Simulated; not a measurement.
# NbN: a changed input and its effect

System: NbN (P6₃/mmc, 4 atoms in the cell).
Method of the first run: DFT PBE, scalar-relativistic, plane waves, PAW, PAW set soft_1, no spin polarisation.

The structure derives from an entry of the Crystallography Open Database. Text and figures count atoms from 1; the logs count them from 0 in places.

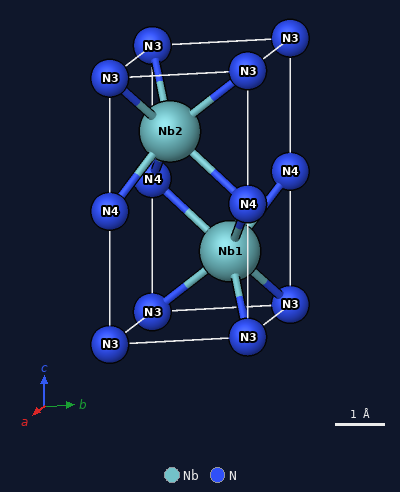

**Figure 1.** The structure (ball-and-stick view of the cell of the calculation, seen slightly off an axis; atoms are numbered from 1 in the order of the input).

## Input, the first run
```yaml
crystal:
  lattice:
    - [2.9038300711, 0.0, 0.0]
    - [-1.4519150356, 2.5147906098, 0.0]
    - [0.0, 0.0, 5.6424322112]
  atoms:
    - { symbol: Nb, position: [0.3333333333, 0.6666666667, 0.25] }
    - { symbol: Nb, position: [0.6666666667, 0.3333333333, 0.75] }
    - { symbol: "N", position: [0.0, 0.0, 0.0] }
    - { symbol: "N", position: [0.0, 0.0, 0.5] }
basis:
  ecutwfc: 520.0
kpoints:
  mp_grid: { grid: [18, 18, 8] }
hamiltonian:
  xc: pbe
  pseudopotentials: { kind: paw, paw: { folder: soft_1 } }
scf:
  occupations: { method: gaussian, width: 0.15 }
output:
  forces: true
  stress: true
  eigenvalues: true
```

Command:
```bash
dft run input.yaml --threads 2 --pin off --max-ram 4096MiB --backend cpu --events-out ev --progress --plain --runs-dir out
```

Hardware: 2 threads of Arm Neoverse N1, 98 GiB of memory available, shared host.

## Output, shortened to warnings, some set-up lines, iterations and results (the first run)
```
Basis set: ecut = 520 eV, 1137 PW (Γ), exchange–correlation on 48×48×90 points (8 copies of the dense FFT grid, shifted against one another)
Symmetry: 24 space group operations
k-points: 185 of 2592
Initial density: superposition of atomic densities (chi_scale 0.1, normalization cell, long waves kept (reshape's long-wave potential 0.00 eV rms))
[...]
SCF iter   1: F=—  HF=-9878.371573 eV  |F-HF|=—  |Δ(HF+E_count)|=         —  Δρ=1.08e-1  dr2=5.79e0  ethr=3.10e-3  ⟨swp⟩=5.0  Hψ=17105  notcnv=0
SCF iter   2: F=—  HF=-9877.072197 eV  |F-HF|=—  |Δ(HF+E_count)|=    1.30e0  Δρ=4.40e-2  dr2=4.95e-1  ethr=3.10e-3  ⟨swp⟩=2.2  Hψ=8190  notcnv=0
SCF iter   3: F=—  HF=-9876.987594 eV  |F-HF|=—  |Δ(HF+E_count)|=   8.46e-2  Δρ=2.23e-2  dr2=1.14e-1  ethr=1.37e-3  ⟨swp⟩=2.2  Hψ=6259  notcnv=0
SCF iter   4: F=—  HF=-9876.972565 eV  |F-HF|=—  |Δ(HF+E_count)|=   1.50e-2  Δρ=2.04e-3  dr2=1.08e-3  ethr=3.15e-4  ⟨swp⟩=2.8  Hψ=7712  notcnv=0
SCF iter   5: F=—  HF=-9876.972616 eV  |F-HF|=—  |Δ(HF+E_count)|=   5.04e-5  Δρ=3.82e-4  dr2=6.97e-5  ethr=3.00e-6  ⟨swp⟩=2.7  Hψ=7707  notcnv=0
SCF iter   6: F=—  HF=-9876.972607 eV  |F-HF|=—  |Δ(HF+E_count)|=   8.74e-6  Δρ=7.75e-5  dr2=1.68e-6  ethr=1.94e-7  ⟨swp⟩=2.5  Hψ=6280  notcnv=0
SCF iter   7: F=—  HF=-9876.972607 eV  |F-HF|=—  |Δ(HF+E_count)|=   2.65e-8  Δρ=1.85e-5  dr2=1.40e-7  ethr=2.78e-10  ⟨swp⟩=6.6  Hψ=19757  notcnv=0
SCF iter   8: F=-9876.972607 eV  HF=-9876.972607 eV  |F-HF|=1.33e-9  |Δ(HF+E_count)|=   7.92e-9  Δρ=2.79e-6  dr2=3.28e-9  ethr=2.78e-10  ⟨swp⟩=4.0  Hψ=13292  notcnv=0
SCF 1 converged in 8 iterations: F = -9876.972607 eV  dr2 = 3.28e-9
SCF converged after 8 iterations
Free energy (F): -9876.972607 eV
Harris-Foulkes:  -9876.972607 eV  (|F-HF|=1.33e-9)
Internal energy: -9876.965192 eV  (E = F + TS)
E sigma→0 (E₀):  -9876.968900 eV
Entropy (-TS):   -0.007415 eV (-1.854 meV/atom)
Fermi energy:    20.756136 eV
--- Per-component energies (eV) ---
  E_band       = 0.119053
  E_kinetic    = 1013.947091
  E_local      = -1285.952512  (includes V_loc(G=0)·N_el)
  E_nonlocal   = 255.786326
  E_hartree    = 424.479777
  E_xc         = -454.876862
  E_vxc        = -558.260340  (∫ρ·V_xc dr)
  E_paw        = -6419.459769  (= ΣΔE_a)
  E_vpaw       = -274.361174  (= ΣTr[D̂ρ^β])
  E_aug_tail   = -0.000024  (compensation charges beyond the density's cutoff)
  E_ewald      = -3410.889220
  E_smearing   = -0.007415  (= −TS)
  E_closure    = -0.000000  (closes the sum)
  Σ components = -9876.972607   (vs F -9876.972607, Δ=0.00e0)
--- Forces (eV/Å), atoms counted from 1 ---
  atom   1  Nb     0.00000000     0.00000000     0.00000000
  atom   2  Nb    -0.00000000     0.00000000     0.00000000
  atom   3  N     -0.00000000    -0.00000000    -0.00000000
  atom   4  N      0.00000000     0.00000000     0.00000000
  max |Σ_I F_I| component: 9.25e-18 eV/Å
--- Stress (GPa, compression-positive) ---
       21.071666       0.000000       0.000000
        0.000000      21.071666       0.000000
        0.000000       0.000000       0.651449
  P = ⅓ Tr σ = 14.2649 GPa (142.649 kbar)
```

The input of the second run differs as follows (lines with − go, lines with + come):
```diff
-    - [2.9038300711, 0.0, 0.0]
-    - [-1.4519150356, 2.5147906098, 0.0]
-    - [0.0, 0.0, 5.6424322112]
+    - [2.9823125893, 0.0, 0.0]
+    - [-1.4911562947, 2.5827584643, 0.0]
+    - [0.0, 0.0, 5.7949315922]
```

Predict how the results change.

With the same functional and potentials, the second run lies 3.5 meV per atom lower. The pressure goes from 14.26 to −11.14 GPa. The volume per atom goes from 10.30 to 11.16 Å³. The cell is scaled evenly with the atoms at fixed fractional positions, so −ΔP/Δ ln V estimates the bulk modulus midway between the two volumes: about 320 GPa. The number of SCF iterations is the same. The plane waves at Γ go from 1137 to 1221.

## Output, shortened to warnings, some set-up lines, iterations and results (the second run)
```
Basis set: ecut = 520 eV, 1221 PW (Γ), exchange–correlation on 48×48×90 points (8 copies of the dense FFT grid, shifted against one another)
Symmetry: 24 space group operations
k-points: 185 of 2592
Initial density: superposition of atomic densities (chi_scale 0.1, normalization cell, long waves kept (reshape's long-wave potential 0.00 eV rms))
[...]
SCF iter   1: F=—  HF=-9878.346258 eV  |F-HF|=—  |Δ(HF+E_count)|=         —  Δρ=1.00e-1  dr2=5.77e0  ethr=3.10e-3  ⟨swp⟩=5.0  Hψ=16976  notcnv=0
SCF iter   2: F=—  HF=-9877.105011 eV  |F-HF|=—  |Δ(HF+E_count)|=    1.24e0  Δρ=4.36e-2  dr2=5.40e-1  ethr=3.10e-3  ⟨swp⟩=2.2  Hψ=8186  notcnv=0
SCF iter   3: F=—  HF=-9877.006094 eV  |F-HF|=—  |Δ(HF+E_count)|=   9.89e-2  Δρ=2.19e-2  dr2=1.32e-1  ethr=1.50e-3  ⟨swp⟩=2.1  Hψ=6047  notcnv=0
SCF iter   4: F=—  HF=-9876.986560 eV  |F-HF|=—  |Δ(HF+E_count)|=   1.95e-2  Δρ=2.15e-3  dr2=1.30e-3  ethr=3.67e-4  ⟨swp⟩=2.7  Hψ=7497  notcnv=0
SCF iter   5: F=—  HF=-9876.986700 eV  |F-HF|=—  |Δ(HF+E_count)|=   1.40e-4  Δρ=4.27e-4  dr2=9.19e-5  ethr=3.62e-6  ⟨swp⟩=2.4  Hψ=7200  notcnv=0
SCF iter   6: F=—  HF=-9876.986691 eV  |F-HF|=—  |Δ(HF+E_count)|=   9.71e-6  Δρ=9.67e-5  dr2=3.66e-6  ethr=2.55e-7  ⟨swp⟩=2.9  Hψ=7080  notcnv=0
SCF iter   7: F=—  HF=-9876.986690 eV  |F-HF|=—  |Δ(HF+E_count)|=   4.73e-7  Δρ=2.13e-5  dr2=1.70e-7  ethr=1.02e-8  ⟨swp⟩=2.3  Hψ=6349  notcnv=0
SCF iter   8: F=-9876.986690 eV  HF=-9876.986690 eV  |F-HF|=3.03e-9  |Δ(HF+E_count)|=   3.81e-9  Δρ=3.62e-6  dr2=6.41e-9  ethr=2.78e-10  ⟨swp⟩=4.8  Hψ=14570  notcnv=0
SCF 1 converged in 8 iterations: F = -9876.986690 eV  dr2 = 6.41e-9
SCF converged after 8 iterations
Free energy (F): -9876.986690 eV
Harris-Foulkes:  -9876.986690 eV  (|F-HF|=3.03e-9)
Internal energy: -9876.978123 eV  (E = F + TS)
E sigma→0 (E₀):  -9876.982407 eV
Entropy (-TS):   -0.008567 eV (-2.142 meV/atom)
Fermi energy:    18.916718 eV
--- Per-component energies (eV) ---
  E_band       = -59.054589
  E_kinetic    = 1000.687133
  E_local      = -1395.952817  (includes V_loc(G=0)·N_el)
  E_nonlocal   = 255.391770
  E_hartree    = 453.282784
  E_xc         = -450.993234
  E_vxc        = -553.034103  (∫ρ·V_xc dr)
  E_paw        = -6418.265459  (= ΣΔE_a)
  E_vpaw       = -272.711891  (= ΣTr[D̂ρ^β])
  E_aug_tail   = -0.000018  (compensation charges beyond the density's cutoff)
  E_ewald      = -3321.128282
  E_smearing   = -0.008567  (= −TS)
  E_closure    = 0.000000  (closes the sum)
  Σ components = -9876.986690   (vs F -9876.986690, Δ=0.00e0)
--- Forces (eV/Å), atoms counted from 1 ---
  atom   1  Nb    -0.00000000     0.00000000     0.00000000
  atom   2  Nb    -0.00000000    -0.00000000     0.00000000
  atom   3  N      0.00000000     0.00000000     0.00000000
  atom   4  N     -0.00000000    -0.00000000    -0.00000000
  max |Σ_I F_I| component: 1.85e-17 eV/Å
--- Stress (GPa, compression-positive) ---
       -5.224305       0.000000       0.000000
       -0.000000      -5.224305       0.000000
        0.000000       0.000000     -22.980461
  P = ⅓ Tr σ = -11.1430 GPa (-111.430 kbar)
```

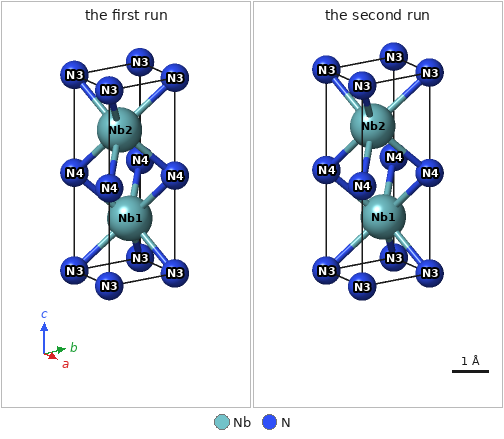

**Figure 2.** The two input geometries at one scale (ball-and-stick view of the cell of the calculation, seen slightly off an axis). The atoms keep their places relative to the cell (all moves are under 0.005 Å). Cell: a = b 2.904 → 2.982 Å (+2.7 %), c 5.642 → 5.795 Å (+2.7 %). Volume +8.3 %. Among the contacts that change: Nb1–Nb1 2.904 → 2.982 Å, Nb1–N3 2.191 → 2.250 Å.

## The two runs side by side

```tsv
quantity	the first run	the second run
outcome	converged	converged
free energy per atom (eV)	−2469.2432	−2469.2467
energy per atom, smearing taken to zero (eV)	−2469.2422	−2469.2456
gap on the mesh (eV)	0.00	0.00
pressure (GPa)	14.26	−11.14
volume per atom (Å³)	10.30	11.16
largest force (eV/Å)	0.000	0.000
SCF iterations	8	8
irreducible k-points	185	185
plane waves at Γ	1137	1221
wall time (shared host)	12 s	11 s
```
